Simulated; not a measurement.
**BH₃ (triplet): wave-function methods side by side at distance B1–H3 = 1.473 Å, cc-pVDZ**

Aim: climb from Hartree-Fock through coupled cluster and multireference methods for BH₃ (triplet) at one geometry and basis, and see what each rung misses.

Computed with an electronic-structure code, Gaussian basis. Level: cc-pVDZ, core rule «outside noble gas», up to 1 orbitals frozen.

Plan: UHF; CCSD(T) on ROHF; CCSD(T) on UHF; BCCD(T) on ROHF; CISD; CCSDT(Q) on ROHF; CCSDT(Q) on UHF; CASSCF and MRCISD+Q, 4 electrons in 4 orbitals; CASSCF and NEVPT2, 4 electrons in 4 orbitals; CASSCF and MRCISD+Q, 6 electrons in 7 orbitals; CASSCF and NEVPT2, 6 electrons in 7 orbitals; Full CI.

16 further runs of the same task are left out: 15 that didn't finish, 1 set aside as unsound or not needed.

### 1 The geometry

The geometry derives from a PBE0/def2-TZVP stationary point (not a proven minimum). One bond is set to the value named and the two fragments are kept rigid.

4 atoms, charge 0, spin multiplicity 3.

Atoms are counted from 1 here; the program's logs count them from 0.

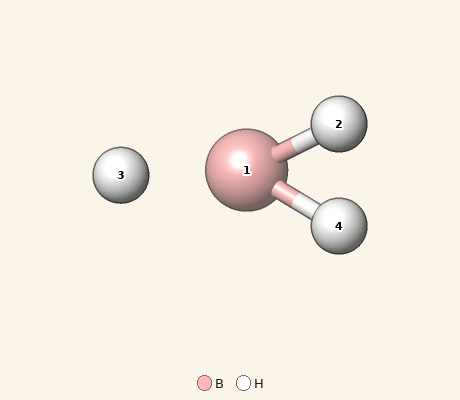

The geometry (boron pink, hydrogen white); atoms are numbered from 1 in the order of the file.

In the tables R marks a restricted open-shell determinant and U an unrestricted one; 'valence' is the active space of 6 electrons in 7 orbitals; 'pair' is the active space of 4 electrons in 4 orbitals; energies count from the table's Hartree-Fock row.

### 2 UHF

in.yaml

```yaml
crystal:
  periodic: [false, false, false]
  atoms:
    - {symbol: B, position_ang: [-0.127636, 0.000010, 0.072515]}
    - {symbol: H, position_ang: [0.298674, 0.539088, -1.008424]}
    - {symbol: H, position_ang: [0.771741, -0.000061, 1.239069]}
    - {symbol: H, position_ang: [0.298591, -0.539133, -1.008425]}
basis:
  gaussian: {orbitals: cc-pVDZ}
magnetization: {spin_polarized: true, initial_magnetization: 2}
hamiltonian: {xc: hf}
output: {orbitals: {seedname: orbitals}}
```

Run with:

```console
$ dft run in.yaml --threads 1 --pin off --events-out ev --progress --plain --max-ram 2393MiB
```

The program printed:

```text
Functional definition: HF
  name "HF"
  cite "Fock, Z. Phys. 61, 126 (1930) doi:10.1007/BF01340294"
  parent pbe
  exchange = exact_x
  correlation = 0
261 factors; integrals over basis functions are off by at most 1.3e-3 eV
mean field evaluation 1: about -712.9274 eV, gradient 8.3e0 eV
mean field evaluation 2: about -712.9282 eV, gradient 8.3e0 eV
mean field evaluation 4: about -713.8794 eV, gradient 9.8e-1 eV
mean field evaluation 8: about -713.9163 eV, gradient 1.0e-3 eV
mean field -713.91623893 eV, -26.2359378707 hartree, gradient 2.1e-5 eV, S^2 2.009619; 0 other end points of the search recorded, 0 dependent functions left out
reference -713.91623893 eV, -26.2359378707 hartree; 5, 3 occupied and 24, 26 virtual orbitals, 261 factors
Total energy: -713.91623893 eV, -26.2359378707 hartree
```

Wall time 0.09 s (1 thread of Arm Neoverse V2, shared host).

From the report: ⟨S²⟩ of the determinant 2.010 (pure triplet: 2.00).

### 3 CCSD(T) on ROHF

Edit in.yaml of step 2 so:

```diff
@@ -9,4 +9,4 @@
   gaussian: {orbitals: cc-pVDZ}
-magnetization: {spin_polarized: true, initial_magnetization: 2}
-hamiltonian: {xc: hf}
-output: {orbitals: {seedname: orbitals}}
+magnetization: {spin_polarized: false, initial_magnetization: 2}
+correlation: {method: ccsd_t, electrons: outside_noble_gas}
+output: {forces: true}
```

The command is unchanged.

The program printed (excerpt; [...] marks lines left out):

```text
Functional definition: HF
  name "HF"
  cite "Fock, Z. Phys. 61, 126 (1930) doi:10.1007/BF01340294"
  parent pbe
[...]
261 factors; integrals over basis functions are off by at most 1.3e-3 eV
[...]
mean field -713.84124526 eV, -26.2331819045 hartree, gradient 1.9e-6 eV, S^2 2.000000; 0 other end points of the search recorded, 0 dependent functions left out
1 core orbitals not correlated: weight in the atoms' cores, before any rotation towards them, 1.000 or more for the frozen orbitals, at most 0.000 for the correlated occupied ones
reference -713.84124526 eV, -26.2331819045 hartree; 4, 2 occupied and 24, 26 virtual orbitals, 261 factors
second order -2.37782333 eV of doubles, -0.04593214 eV of singles
cycle   1  -2.87930301 eV  change   -4.5e-1 eV  update   4.9e-2
[...]
cycle  11  -3.05251506 eV  change    1.4e-7 eV  update   1.5e-6
perturbative correction -0.06367952 eV, -0.0023401793 hartree
[...]
Total energy: -716.95743985 eV, -26.3476999432 hartree
Atom 0 at    -0.127636     0.000010     0.072515 Å, force     1.731260    -0.000137     3.298636 eV/Å
Atom 1 at     0.298674     0.539088    -1.008424 Å, force     0.162419     0.232399    -0.229459 eV/Å
Atom 2 at     0.771741    -0.000061     1.239069 Å, force    -2.056062     0.000161    -2.839717 eV/Å
Atom 3 at     0.298591    -0.539133    -1.008425 Å, force     0.162383    -0.232424    -0.229460 eV/Å
Dipole moment:     0.140532    -0.000011    -0.325284 e Å
```

It took 0.54 s on 1 thread of Arm Neoverse V2, shared host.

From the report: correlation -3.1162 eV; T1 0.017; largest double amplitude 0.04.

### 4 CCSD(T) on UHF

Edit in.yaml of step 3 so:

```diff
@@ -9,3 +9,3 @@
   gaussian: {orbitals: cc-pVDZ}
-magnetization: {spin_polarized: false, initial_magnetization: 2}
+magnetization: {spin_polarized: true, initial_magnetization: 2}
 correlation: {method: ccsd_t, electrons: outside_noble_gas}
```

Launched as before.

The program printed (excerpt; [...] marks lines left out):

```text
Functional definition: HF
  name "HF"
  cite "Fock, Z. Phys. 61, 126 (1930) doi:10.1007/BF01340294"
  parent pbe
[...]
261 factors; integrals over basis functions are off by at most 1.3e-3 eV
[...]
mean field -713.91623893 eV, -26.2359378707 hartree, gradient 4.3e-6 eV, S^2 2.009619; 0 other end points of the search recorded, 0 dependent functions left out
1 core orbitals not correlated: weight in the atoms' cores, before any rotation towards them, 1.000 or more for the frozen orbitals, at most 0.000 for the correlated occupied ones
reference -713.91623893 eV, -26.2359378707 hartree; 4, 2 occupied and 24, 26 virtual orbitals, 261 factors
second order -2.34526311 eV of doubles, -0.00000000 eV of singles
cycle   1  -2.79826079 eV  change   -4.5e-1 eV  update   4.9e-2
[...]
cycle  11  -2.97879365 eV  change    2.2e-7 eV  update   1.5e-6
perturbative correction -0.06251689 eV, -0.0022974535 hartree
[...]
Total energy: -716.95754947 eV, -26.3477039719 hartree
Atom 0 at    -0.127636     0.000010     0.072515 Å, force     1.732316    -0.000137     3.298967 eV/Å
Atom 1 at     0.298674     0.539088    -1.008424 Å, force     0.162261     0.232613    -0.229224 eV/Å
Atom 2 at     0.771741    -0.000061     1.239069 Å, force    -2.056803     0.000161    -2.840519 eV/Å
Atom 3 at     0.298591    -0.539133    -1.008425 Å, force     0.162225    -0.232638    -0.229224 eV/Å
Dipole moment:     0.140579    -0.000011    -0.325345 e Å
```

Wall time 0.57 s (1 thread of Arm Neoverse V2, shared host).

From the report: ⟨S²⟩ of the determinant 2.010 (pure triplet: 2.00); correlation -3.0413 eV; T1 0.012; largest double amplitude 0.04.

### 5 BCCD(T) on ROHF

Edit in.yaml of step 4 so:

```diff
@@ -9,4 +9,3 @@
   gaussian: {orbitals: cc-pVDZ}
-magnetization: {spin_polarized: true, initial_magnetization: 2}
-correlation: {method: ccsd_t, electrons: outside_noble_gas}
-output: {forces: true}
+magnetization: {spin_polarized: false, initial_magnetization: 2}
+correlation: {method: bccd_t, electrons: outside_noble_gas}
```

Same command.

The program printed (excerpt; [...] marks lines left out):

```text
Functional definition: HF
  name "HF"
  cite "Fock, Z. Phys. 61, 126 (1930) doi:10.1007/BF01340294"
  parent pbe
[...]
261 factors; integrals over basis functions are off by at most 1.3e-3 eV
[...]
mean field -713.84124526 eV, -26.2331819045 hartree, gradient 1.9e-6 eV, S^2 2.000000; 0 other end points of the search recorded, 0 dependent functions left out
1 core orbitals not correlated: weight in the atoms' cores, before any rotation towards them, 1.000 or more for the frozen orbitals, at most 0.000 for the correlated occupied ones
reference -713.84124526 eV, -26.2331819045 hartree; 4, 2 occupied and 24, 26 virtual orbitals, 261 factors
second order -2.37782333 eV of doubles, -0.04593214 eV of singles
cycle   1  -2.88626816 eV  change   -4.6e-1 eV  update   4.9e-2
[...]
cycle  10  -3.05165900 eV  change   -5.4e-6 eV  update   4.8e-6
perturbative correction -0.06431235 eV, -0.0023634351 hartree
Total energy: -716.95721661 eV, -26.3476917394 hartree
```

Run time: 0.36 s. Hardware: 1 thread of Arm Neoverse V2, shared host.

From the report: correlation -3.1160 eV; largest double amplitude 0.04.

### 6 CISD

Edit in.yaml of step 5 so:

```diff
@@ -10,2 +10,2 @@
 magnetization: {spin_polarized: false, initial_magnetization: 2}
-correlation: {method: bccd_t, electrons: outside_noble_gas}
+correlation: {active_space: {ras: {orbitals: [2, 2, 24], electrons: 6, max_holes: 2, max_particles: 2}, fixed_orbitals: true}}
```

Same command.

The program printed:

```text
Functional definition: HF
  name "HF"
  cite "Fock, Z. Phys. 61, 126 (1930) doi:10.1007/BF01340294"
  parent pbe
  exchange = exact_x
  correlation = 0
261 factors; integrals over basis functions are off by at most 1.3e-3 eV
mean field evaluation 1: about -712.8530 eV, gradient 1.0e1 eV
mean field evaluation 2: about -712.8537 eV, gradient 1.0e1 eV
mean field evaluation 4: about -713.8361 eV, gradient 5.9e-1 eV
mean field evaluation 8: about -713.8412 eV, gradient 3.2e-4 eV
mean field -713.84124526 eV, -26.2331819045 hartree, gradient 1.9e-6 eV, S^2 2.000000; 0 other end points of the search recorded, 0 dependent functions left out
reference -713.84124526 eV, -26.2331819045 hartree; 5, 3 occupied and 24, 26 virtual orbitals, 261 factors
state -716.81761851 eV, -26.3425616037 hartree
Total energy: -716.81761851 eV, -26.3425616037 hartree
```

It took 0.33 s on 1 thread of Arm Neoverse V2, shared host.

From the report: 11,676 determinants.

### 7 CCSDT(Q) on ROHF

Edit in.yaml of step 6 so:

```diff
@@ -10,2 +10,2 @@
 magnetization: {spin_polarized: false, initial_magnetization: 2}
-correlation: {active_space: {ras: {orbitals: [2, 2, 24], electrons: 6, max_holes: 2, max_particles: 2}, fixed_orbitals: true}}
+correlation: {method: ccsdt_q, electrons: outside_noble_gas}
```

Same command.

The program printed (excerpt; [...] marks lines left out):

```text
Functional definition: HF
  name "HF"
  cite "Fock, Z. Phys. 61, 126 (1930) doi:10.1007/BF01340294"
  parent pbe
[...]
532 factors; integrals over basis functions are off by at most 2.0e-7 eV
[...]
mean field -713.84125139 eV, -26.2331821296 hartree, gradient 1.9e-6 eV, S^2 2.000000; 0 other end points of the search recorded, 0 dependent functions left out
1 core orbitals not correlated: weight in the atoms' cores, before any rotation towards them, 1.000 or more for the frozen orbitals, at most 0.000 for the correlated occupied ones
reference -713.84125139 eV, -26.2331821296 hartree; 4, 2 occupied and 24, 26 virtual orbitals, 532 factors
second order -2.37783385 eV of doubles, -0.04593231 eV of singles
cycle   1  -2.87929096 eV  change   -4.5e-1 eV  update   5.3e-2
[...]
cycle  14  -3.13300645 eV  change   -6.9e-8 eV  update   4.0e-7
perturbative correction -0.00145203 eV, -0.0000533612 hartree
Total energy: -716.97570987 eV, -26.3483713542 hartree
```

Run time: 2.3 s. Hardware: 1 thread of Arm Neoverse V2, shared host.

From the report: correlation -3.1345 eV; T1 0.017; largest double amplitude 0.04.

### 8 CCSDT(Q) on UHF

Edit in.yaml of step 7 so:

```diff
@@ -9,3 +9,3 @@
   gaussian: {orbitals: cc-pVDZ}
-magnetization: {spin_polarized: false, initial_magnetization: 2}
+magnetization: {spin_polarized: true, initial_magnetization: 2}
 correlation: {method: ccsdt_q, electrons: outside_noble_gas}
```

Same command.

The program printed (excerpt; [...] marks lines left out):

```text
Functional definition: HF
  name "HF"
  cite "Fock, Z. Phys. 61, 126 (1930) doi:10.1007/BF01340294"
  parent pbe
[...]
532 factors; integrals over basis functions are off by at most 2.0e-7 eV
[...]
mean field -713.91624533 eV, -26.2359381060 hartree, gradient 4.3e-6 eV, S^2 2.009619; 0 other end points of the search recorded, 0 dependent functions left out
1 core orbitals not correlated: weight in the atoms' cores, before any rotation towards them, 1.000 or more for the frozen orbitals, at most 0.000 for the correlated occupied ones
reference -713.91624533 eV, -26.2359381060 hartree; 4, 2 occupied and 24, 26 virtual orbitals, 532 factors
second order -2.34527326 eV of doubles, -0.00000000 eV of singles
cycle   1  -2.79824835 eV  change   -4.5e-1 eV  update   5.3e-2
[...]
cycle  14  -3.05832313 eV  change   -9.1e-8 eV  update   5.0e-7
perturbative correction -0.00144135 eV, -0.0000529685 hartree
Total energy: -716.97600981 eV, -26.3483823765 hartree
```

Wall time 2.1 s (1 thread of Arm Neoverse V2, shared host).

From the report: ⟨S²⟩ of the determinant 2.010 (pure triplet: 2.00); correlation -3.0598 eV; T1 0.012; largest double amplitude 0.04.

(Continued in part 2 of 2.)
